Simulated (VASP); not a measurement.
# Neighbours in EuCr₂As₂, shell by shell

EuCr₂As₂ in the tetragonal space group I4/mmm, with a = 3.740 Å and c = 12.355 Å. Cell and atoms were relaxed with PBEsol in VASP.

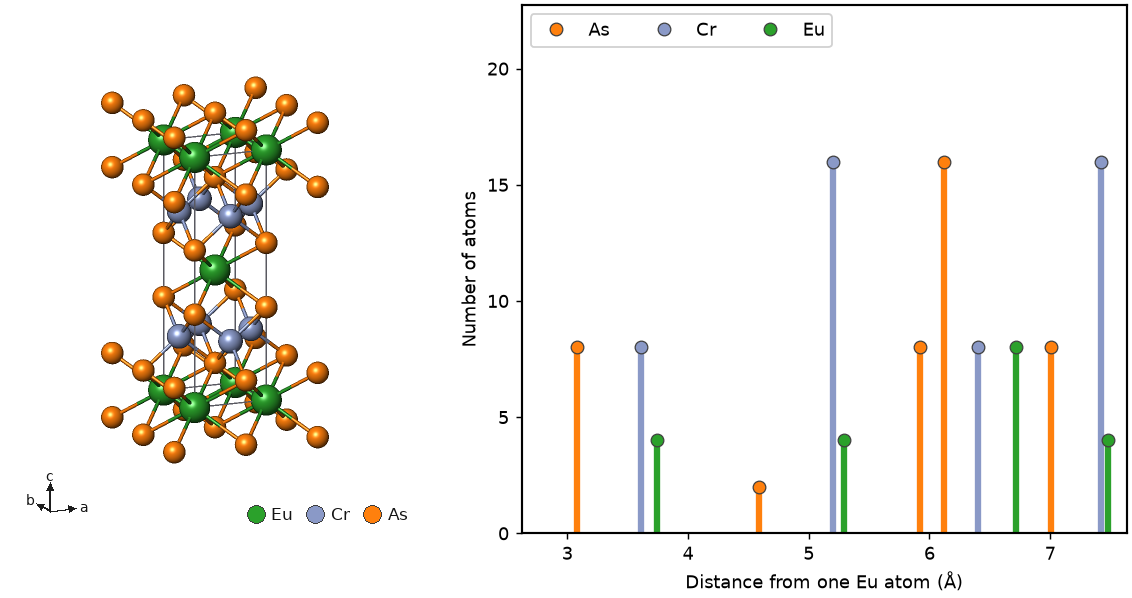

Counting outward from one Eu, the atoms come in shells: 8 As at 3.08 Å, 8 Cr at 3.61 Å, 4 Eu at 3.74 Å and 2 As at 4.59 Å. A pair distribution function has its peaks at these distances, each broadened by the atoms' motion. The nearest other Eu atoms lie 3.74 Å away, 1.21 times as far as the first shell.

| distance (Å) | element | atoms |
| --- | --- | --- |
| 3.084 | As | 8 |
| 3.611 | Cr | 8 |
| 3.740 | Eu | 4 |
| 4.591 | As | 2 |
| 5.199 | Cr | 16 |
| 5.290 | Eu | 4 |
| 5.921 | As | 8 |
| 6.123 | As | 16 |
| 6.405 | Cr | 8 |
| 6.720 | Eu | 8 |
| 7.004 | As | 8 |
| 7.417 | Cr | 16 |
| 7.481 | Eu | 4 |

Cost of the run (VASP, cell relaxation, PBEsol, spin-polarised, EuCr2As2, 5 atoms, k-mesh 8×8×8, cutoff 450 eV): 4 min of wall time on 8 MPI ranks of Intel Xeon 6975P-C (Granite Rapids), shared host.
